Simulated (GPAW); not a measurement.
# The Nb L₃ absorption edge of NbRu beside the emission into the same level

NbRu (space group Pm3̄m, No. 221); a = 3.184 Å. Nearest to the absorbing atom are eight Ru at 2.76 Å and six Nb at 3.18 Å. The Nb L₃ edge was computed with LDA in GPAW, from dipole transitions into the empty bands. The core level stays filled, so the final states are those of the ground state. Each line is drawn as a Gaussian of 1.66 eV full width that widens to 3.5 eV at 25 eV.

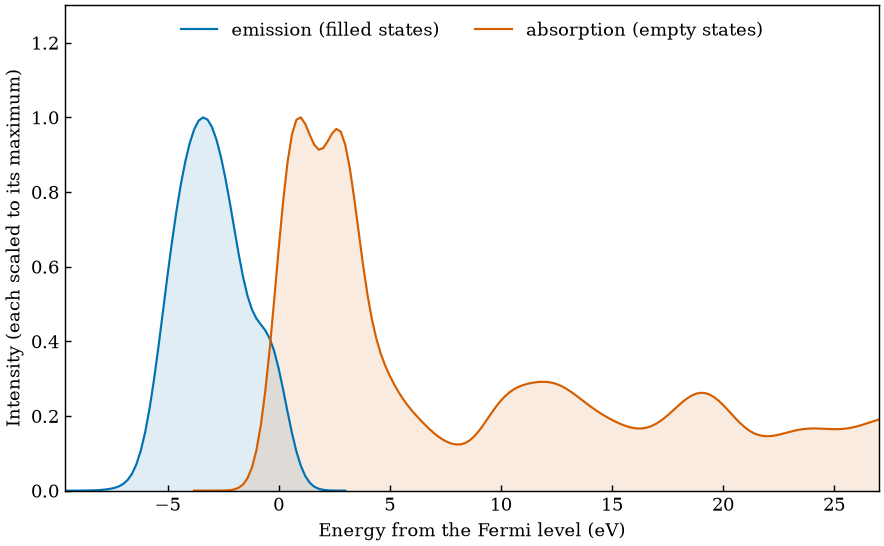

The emission is strongest 3.4 eV below the Fermi level, the absorption 1.0 eV above it. There is no gap on the mesh used, so the filled and empty parts meet. Both parts show the d and s character at the Nb atom: emission that of the filled bands, absorption that of the empty ones. Such bands belong to the neighbours as well. The L₂ edge, which follows at higher energy, isn't included. The missing core hole would change the absorption, in the first few eV most of all.

What the underlying runs cost (GPAW, LDA, NbRu, 2 atoms, cutoff 430 eV), all on 4 MPI ranks of Arm Neoverse V2, shared host:

| run | k-mesh | spectrum's k-mesh | empty bands | wall time |
| --- | --- | --- | --- | --- |
| SCF | 8×8×8 | – | – | 7.3 s |
| core-level spectrum | 11×11×11 | 8×8×8 | 33 | 13 s |
